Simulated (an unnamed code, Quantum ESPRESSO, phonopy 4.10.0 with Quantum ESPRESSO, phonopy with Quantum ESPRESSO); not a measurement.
# Tm (P6_3/mmc): zone-centre modes from displaced atoms

Is this structure of Tm (P6_3/mmc) stable at the zone centre?

Calculated with Quantum ESPRESSO 7.5; DFT PBE, scalar-relativistic, plane waves, PseudoDojo norm-conserving, 4f in core pseudopotentials (first level).

### Step 1. Starting point

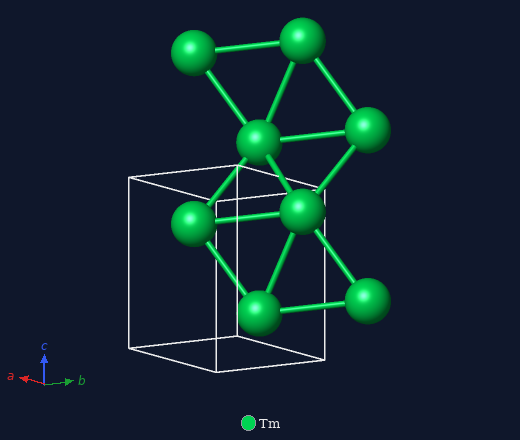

The cell as given, from a free direction (thulium green). 1×2×2 cells are drawn.

### Step 2. A probe with smearing

A cheap run with smearing and empty bands tells whether the crystal has a gap, which sets the smearing width and the k meshes later on.

This step: DFT PBE, scalar-relativistic, plane waves, norm-conserving pseudopotentials, 4f in core (unnamed code).

input.yaml reads:

```yaml
crystal:
  lattice:
    - [3.5375, 0.0, 0.0]
    - [-1.76875, 3.06356487, 0.0]
    - [0.0, 0.0, 5.5546]
  atoms:
    - { symbol: Tm, position: [0.33333333, 0.66666667, 0.25] }
    - { symbol: Tm, position: [0.66666667, 0.33333333, 0.75] }
kpoints:
  mp_grid: { grid: [6, 6, 4] }
hamiltonian:
  xc: pbe
  pseudopotentials:
    kind: nc
    paw: { Tm: "pseudopotentials/pbe/nc/lanthanide_3plus/Tm.nc.paw" }
scf:
  occupations: { method: gaussian, width: 0.1 }
output:
  forces: true
  stress: true
  eigenvalues: true
```

Launch:

```sh
$ dft run input.yaml --threads 2 --pin off --max-ram 5120MiB --backend cpu --events-out ev --progress --plain --runs-dir out
```

Numbers of over 12 decimals in the logs are rounded to 6 here.

The log of the run:

```text
Engine: dft, aarch64-unknown-linux-gnu
Pseudopotentials: kind: nc
Pseudopotential: Tm, nc, valence charge 11, recommended cutoff 680.284656 eV (normal), <dir>
Functional definition: PBE
  parameter kappa = 0.804
  parameter beta = 0.066725
  exchange = pbe_x(kappa = kappa, mu = beta*pi^2/3)
  correlation = pbe_c(beta = beta)
Crystal: 2 atoms, lattice volume = 60.197 Å³
Basis set: ecut = 680.284656 eV, 2429 PW (Γ), exchange–correlation on 64×64×96 points (8 copies of the dense FFT grid, shifted against one another)
Bands: 15, of which v1, the nominal top of the filled ones, is band 11 counted from 1 (10 counted from 0)
Symmetry: 24 space group operations
Space group: P63/mmc (ITA 194), of the structure as read, at distance tolerance 3.9e-5 Å
k-points: 21 of 144
Non-local potential: Tm, projectors of the file, l = 0: 2, l = 1: 2, l = 2: 2, l = 3: 1
Initial density: superposition of atomic densities (chi_scale 0.1, normalization cell)
[...]
E_xc         = -633.194149
  E_vxc        = -420.321893  (∫ρ·V_xc dr)
  E_ewald      = -1617.386109
  E_smearing   = -0.016168  (= −TS)
  E_closure    = 0.000000  (closes the sum)
  Σ components = -2495.739223   (vs F -2495.739223, Δ=0.00e0)
--- Forces (eV/Å), atoms counted from 1 ---
  atom   1  Tm    -0.00000000    -0.00000000     0.00000000
  atom   2  Tm     0.00000000    -0.00000000     0.00000000
  max |Σ_I F_I| component: 2.78e-17 eV/Å
--- Stress (GPa, compression-positive) ---
        0.382502       0.000000       0.000000
        0.000000       0.382502      -0.000000
        0.000000      -0.000000      -0.940458
  P = ⅓ Tr σ = -0.0585 GPa (-0.585 kbar)
--- Band table (eV; the first three rows and the last of 21) ---
  k-point 0: bands = [... 7 lower, -14.8901, 4.5047, 7.8620, 11.0187, 12.2186, 12.2186, 12.5846, 12.9333]
  k-point 1: bands = [... 7 lower, -14.9458, 4.9549, 7.3956, 10.8561, 12.0572, 12.0572, 12.1407, 12.5884]
  k-point 2: bands = [... 7 lower, -14.9783, 6.1288, 6.1288, 11.2735, 11.2735, 12.1347, 12.1347, 12.1347]
  k-point 20: bands = [... 7 lower, -14.9980, 9.5910, 9.5910, 9.7328, 9.7328, 10.6029, 10.6029, 13.3722]
[key lines of the parts left out:]
SCF converged after 6 iterations
Free energy (F): -2495.739223 eV
Fermi energy:    10.229291 eV
```

Elapsed: 0.87 s, on 2 threads of Arm Neoverse V2, shared host; peak memory 0.27 GiB; 1.6 s of CPU time.

Numbers from this step:

- pressure: -0.05848 GPa
- volume per atom: 30.10 Å³
- gap on the k-mesh: 0 eV

No gap opens on this mesh, so smearing is kept; the start stands at -0.058 GPa.

### Step 3. Relaxing the cell, Quantum ESPRESSO PBE

A level has its own equilibrium cell, which is sought here. Plane waves with 4f in core potentials: the basis doesn't move with the atoms and converges with the cutoff.

This step: DFT PBE, scalar-relativistic, plane waves, PseudoDojo norm-conserving, 4f in core pseudopotentials (Quantum ESPRESSO 7.5).

relax.py reads:

```python
import os
import numpy as np
from ase.io import read, write
from ase.calculators.espresso import Espresso, EspressoProfile
from ase.constraints import FixSymmetry
from ase.optimize import BFGS
from ase.filters import FrechetCellFilter

def calculator(label):
    return Espresso(profile=EspressoProfile(command='mpirun -n 2 pw.x -nk 2', pseudo_dir=os.path.abspath('pseudo')), directory=label,
                    pseudopotentials={'Tm': 'Tm.upf'}, kpts=(15, 15, 8),
                    input_data=dict(ecutwfc=52.0, ecutrho=208.0, occupations='smearing', smearing='fd', degauss=0.00735, conv_thr=1e-10,
                                    mixing_beta=0.7, electron_maxstep=200, tprnfor=True, tstress=True))

atoms = read('POSCAR')
atoms.set_constraint(FixSymmetry(atoms, symprec=1e-3))
atoms.calc = calculator('relax')
opt = BFGS(FrechetCellFilter(atoms), trajectory='relax.traj')
if not opt.run(fmax=0.002, steps=80):
    raise RuntimeError('relaxation not converged')
print('cell', atoms.cell.cellpar().round(4), 'volume per atom', round(atoms.get_volume() / len(atoms), 4))
```

POSCAR reads:

```
Tm
 1.0000000000000000
     3.5375000000000001    0.0000000000000000    0.0000000000000000
    -1.7687500000000000    3.0635648700000000    0.0000000000000000
     0.0000000000000000    0.0000000000000000    5.5545999999999998
 Tm 
   2
Direct
  0.3333333299999999  0.6666666699999999  0.2500000000000000
  0.6666666700000000  0.3333333300000000  0.7499999999999999
```

Launch:

```sh
$ python relax.py
```

The log of the run:

```text
[clock times left out]
Step          Energy          fmax
BFGS:    0    -2495.871286        0.123005
BFGS:    1    -2495.871407        0.105515
BFGS:    2    -2495.871377        0.018425
BFGS:    3    -2495.871393        0.016401
BFGS:    4    -2495.871500        0.000493
cell [  3.5346   3.5346   5.5166  90.      90.     120.    ] volume per atom 29.844
```

Step by step:

```
step  energy less that of the first step (eV)  volume (Å³)
   1                                   0.0000        60.20
   2                                  -0.0001        60.10
   3                                  -0.0001        59.63
   4                                  -0.0001        59.64
   5                                  -0.0002        59.69
```

```
conventional cell, symmetrised  before  after  change
                         a (Å)   3.538  3.535  -0.1 %
                         b (Å)   3.538  3.535  -0.1 %
                         c (Å)   5.555  5.517  -0.7 %
              volume (Å³/atom)   30.10  29.84  -0.8 %
```

The relaxed structure:

```cif
data_structure
_symmetry_space_group_name_H-M 'P 1'
_symmetry_Int_Tables_number 1
_cell_length_a 3.5346
_cell_length_b 3.5346
_cell_length_c 5.5166
_cell_angle_alpha 90.000
_cell_angle_beta 90.000
_cell_angle_gamma 120.000
_cell_volume 59.69
loop_
_atom_site_label
_atom_site_type_symbol
_atom_site_fract_x
_atom_site_fract_y
_atom_site_fract_z
_atom_site_occupancy
Tm1 Tm 0.33333 0.66667 0.25000 1
Tm2 Tm 0.66667 0.33333 0.75000 1
```

Numbers from this step:

* volume per atom: 29.84 Å³

The cutoff is raised for this step, since the stress converges more slowly than the forces and a low one would shrink the cell.

### Step 4. Forces on displaced atoms, Quantum ESPRESSO PBE (own cell)

At the zone centre all cells move alike, so single atoms of the unit cell are moved, by 0.02 Å along the few directions that symmetry leaves unlike.

forces.py reads:

```python
import os
import numpy as np
from ase.io import read, write
from ase.calculators.espresso import Espresso, EspressoProfile
from glob import glob

def calculator(label):
    return Espresso(profile=EspressoProfile(command='mpirun -n 2 pw.x -nk 2', pseudo_dir=os.path.abspath('pseudo')), directory=label,
                    pseudopotentials={'Tm': 'Tm.upf'}, kpts=(15, 15, 8),
                    input_data=dict(ecutwfc=42.0, ecutrho=168.0, occupations='smearing', smearing='fd', degauss=0.00735, conv_thr=1e-10,
                                    mixing_beta=0.7, electron_maxstep=200, tprnfor=True, tstress=False))

forces = []
for name in sorted(glob('POSCAR-*')):
    atoms = read(name, format='vasp')
    atoms.calc = calculator(name.replace('POSCAR', 'disp'))
    forces.append(atoms.get_forces())
    print(name, 'energy', round(atoms.get_potential_energy(), 6), 'eV  largest force', round(float(abs(forces[-1]).max()), 5), 'eV/A', flush=True)
np.save('forces.npy', np.array(forces))
```

POSCAR reads:

```
Tm
 1.0000000000000000
     3.5346108315863498    0.0000000000000000    0.0000000000000000
    -1.7673054157931749    3.0610627726454189    0.0000000000000000
     0.0000000000000000    0.0000000000000000    5.5166221999999996
 Tm 
   2
Direct
  0.3333333333333333  0.6666666666666666  0.2500000000000000
  0.6666666666666666  0.3333333333333333  0.7499999999999999
```

displace.py reads:

```python
import phonopy
from phonopy.interface.calculator import read_crystal_structure, write_supercells_with_displacements

cell, info = read_crystal_structure('POSCAR', interface_mode='vasp')
ph = phonopy.Phonopy(cell, supercell_matrix=[1, 1, 1], primitive_matrix='P')
ph.generate_displacements(distance=0.02)
write_supercells_with_displacements('vasp', ph.supercell, ph.supercells_with_displacements)
ph.save('phonopy_disp.yaml')
print(len(ph.supercells_with_displacements), 'displaced supercells of', len(ph.supercell), 'atoms')
```

Launch:

```sh
$ python displace.py
$ python forces.py
```

The log of the run:

```text
POSCAR-001 energy -2495.733807 eV  largest force 0.07305 eV/A
```

The largest force component is 0.073 eV/Å.

### Step 5. Force constants by phonopy, Quantum ESPRESSO PBE (own cell)

Forces over shifts give the constants, symmetry fills in the rest, and the drift of the forces is removed so that the acoustic modes vanish at Γ.

phonons.py reads:

```python
import numpy as np
import phonopy

ph = phonopy.load('phonopy_disp.yaml', produce_fc=False, is_nac=False)
f = np.load('forces.npy')
ph.forces = f - f.mean(axis=1, keepdims=True)
ph.produce_force_constants()
ph.symmetrize_force_constants()
ph.run_qpoints([[0, 0, 0]])
print('THz', np.round(ph.qpoints.frequencies[0], 3))
ph.set_irreps([0, 0, 0], degeneracy_tolerance=0.05)
ph.show_irreps()
```

Launch:

```sh
$ python phonons.py
```

The log of the run:

```text
THz [0.    0.    0.    2.077 2.077 3.543]

-------------------------------
  Irreducible representations
-------------------------------
q-point: [0. 0. 0.]
Point group: 6/mmm
Point group at q-point: 6/mmm

Original rotation matrices:

     1         2         3         4         5         6
 --------  --------  --------  --------  --------  --------
  1  0  0  -1  0  0   1 -1  0  -1  1  0   0 -1  0   0  1  0
  0  1  0   0 -1  0   1  0  0  -1  0  0   1 -1  0  -1  1  0
  0  0  1   0  0 -1   0  0  1   0  0 -1   0  0  1   0  0 -1

     7         8         9        10        11        12
 --------  --------  --------  --------  --------  --------
 -1  0  0   1  0  0  -1  1  0   1 -1  0   0  1  0   0 -1  0
  0 -1  0   0  1  0  -1  0  0   1  0  0  -1  1  0   1 -1  0
  0  0  1   0  0 -1   0  0  1   0  0 -1   0  0  1   0  0 -1

    13        14        15        16        17        18
 --------  --------  --------  --------  --------  --------
  0 -1  0   0  1  0  -1  0  0   1  0  0  -1  1  0   1 -1  0
 -1  0  0   1  0  0  -1  1  0   1 -1  0   0  1  0   0 -1  0
  0  0 -1   0  0  1   0  0 -1   0  0  1   0  0 -1   0  0  1

    19        20        21        22        23        24
 --------  --------  --------  --------  --------  --------
  0  1  0   0 -1  0   1  0  0  -1  0  0   1 -1  0  -1  1  0
  1  0  0  -1  0  0   1 -1  0  -1  1  0   0 -1  0   0  1  0
  0  0 -1   0  0  1   0  0 -1   0  0  1   0  0 -1   0  0  1

Transformation matrix:

 1.000 -0.000  0.000
 0.000  1.000  0.000
 0.000  0.000  1.000

Rotation matrices after transformation matrix:

     E         i        C6        S3        C3        S6
 --------  --------  --------  --------  --------  --------
  1  0  0  -1  0  0   1 -1  0  -1  1  0   0 -1  0   0  1  0
  0  1  0   0 -1  0   1  0  0  -1  0  0   1 -1  0  -1  1  0
  0  0  1   0  0 -1   0  0  1   0  0 -1   0  0  1   0  0 -1

    C2        sgh       C3        S6        C6        S3
 --------  --------  --------  --------  --------  --------
 -1  0  0   1  0  0  -1  1  0   1 -1  0   0  1  0   0 -1  0
  0 -1  0   0  1  0  -1  0  0   1  0  0  -1  1  0   1 -1  0
  0  0  1   0  0 -1   0  0  1   0  0 -1   0  0  1   0  0 -1

   C2''       sgv       C2'       sgd      C2''       sgv
 --------  --------  --------  --------  --------  --------
  0 -1  0   0  1  0  -1  0  0   1  0  0  -1  1  0   1 -1  0
 -1  0  0   1  0  0  -1  1  0   1 -1  0   0  1  0   0 -1  0
  0  0 -1   0  0  1   0  0 -1   0  0  1   0  0 -1   0  0  1

    C2'       sgd      C2''       sgv       C2'       sgd
 --------  --------  --------  --------  --------  --------
  0  1  0   0 -1  0   1  0  0  -1  0  0   1 -1  0  -1  1  0
  1  0  0  -1  0  0   1 -1  0  -1  1  0   0 -1  0   0  1  0
  0  0 -1   0  0  1   0  0 -1   0  0  1   0  0 -1   0  0  1

Character table:

  1 (  -0.000): Not found. Try adjusting tolerance value in IRREPS.
    ( 3,   0.0) ( 3, 180.0) ( 2,   0.0) ( 2, 180.0) ( 0,   0.0) ( 0,   0.0)
    ( 1, 180.0) ( 1,   0.0) ( 0,   0.0) ( 0,   0.0) ( 2,   0.0) ( 2, 180.0)
    ( 1, 180.0) ( 1,   0.0) ( 1, 180.0) ( 1,   0.0) ( 1, 180.0) ( 1,   0.0)
    ( 1, 180.0) ( 1,   0.0) ( 1, 180.0) ( 1,   0.0) ( 1, 180.0) ( 1,   0.0)

  4 (   2.077): E2g
    ( 2,   0.0) ( 2,   0.0) ( 1, 180.0) ( 1, 180.0) ( 1, 180.0) ( 1, 180.0)
    ( 2,   0.0) ( 2,   0.0) ( 1, 180.0) ( 1, 180.0) ( 1, 180.0) ( 1, 180.0)
    ( 0,   0.0) ( 0,   0.0) ( 0,   0.0) ( 0,   0.0) ( 0,   0.0) ( 0,   0.0)
    ( 0,   0.0) ( 0,   0.0) ( 0,   0.0) ( 0,   0.0) ( 0,   0.0) ( 0,   0.0)

  6 (   3.543): B1g
    ( 1,   0.0) ( 1,   0.0) ( 1, 180.0) ( 1, 180.0) ( 1,   0.0) ( 1,   0.0)
    ( 1, 180.0) ( 1, 180.0) ( 1,   0.0) ( 1,   0.0) ( 1, 180.0) ( 1, 180.0)
    ( 1, 180.0) ( 1, 180.0) ( 1,   0.0) ( 1,   0.0) ( 1, 180.0) ( 1, 180.0)
    ( 1,   0.0) ( 1,   0.0) ( 1, 180.0) ( 1, 180.0) ( 1,   0.0) ( 1,   0.0)
```

Numbers from this step:

```yaml
highest_optical_zone_centre_mode_no_lo_to_term: 118.2 cm⁻¹
lowest_optical_zone_centre_mode: 69.27 cm⁻¹
```

No LO-TO term; unit eigenvectors of the mass-weighted matrix. Modes at Γ:

```
mode  frequency (cm⁻¹)
   1               0.0
   2               0.0
   3               0.0
   4              69.3
   5              69.3
   6             118.2
```

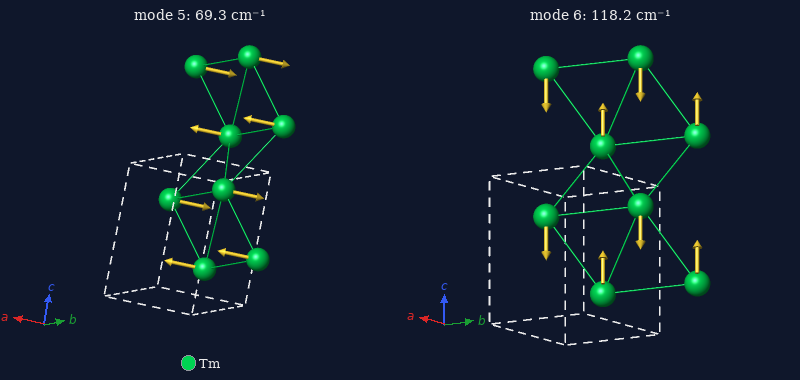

Displacement patterns of modes 5 and 6 at Γ; arrows are exaggerated. 1×2×2 cells are drawn.

The lowest optical mode at Γ lies at 69 cm⁻¹.

### Step 6. Results

```
space group after relaxation                                   : P6_3/mmc
highest optical zone-centre mode (no LO-TO term) (first level) : 118.2 cm⁻¹
```

With Quantum ESPRESSO PBE the optical modes of Tm at the zone centre run from 69 to 118 cm⁻¹, so it is stable at Γ. These are harmonic frequencies at zero temperature: anharmonic shifts and linewidths and thermal expansion are left out. Spin-orbit coupling is left out, which can matter for the heavy elements here. In a metal the frequencies hang on the k mesh and the smearing, most of all near Kohn anomalies. The 4f electrons are frozen in the core as for a trivalent ion, so their moments and any magnetic order are left out.

[Host names and launcher messages were left out of these logs when they were recorded.]

[Logs are printed without paths, hosts, clocks, repeated set-up lines and the standing remarks that a program may print on its own settings, such as how far it seeks lower states.]

[Hosts, paths, dates, database ids (printed as entryN), source tags and the programs' standing remarks are cut or masked in the printed files.]
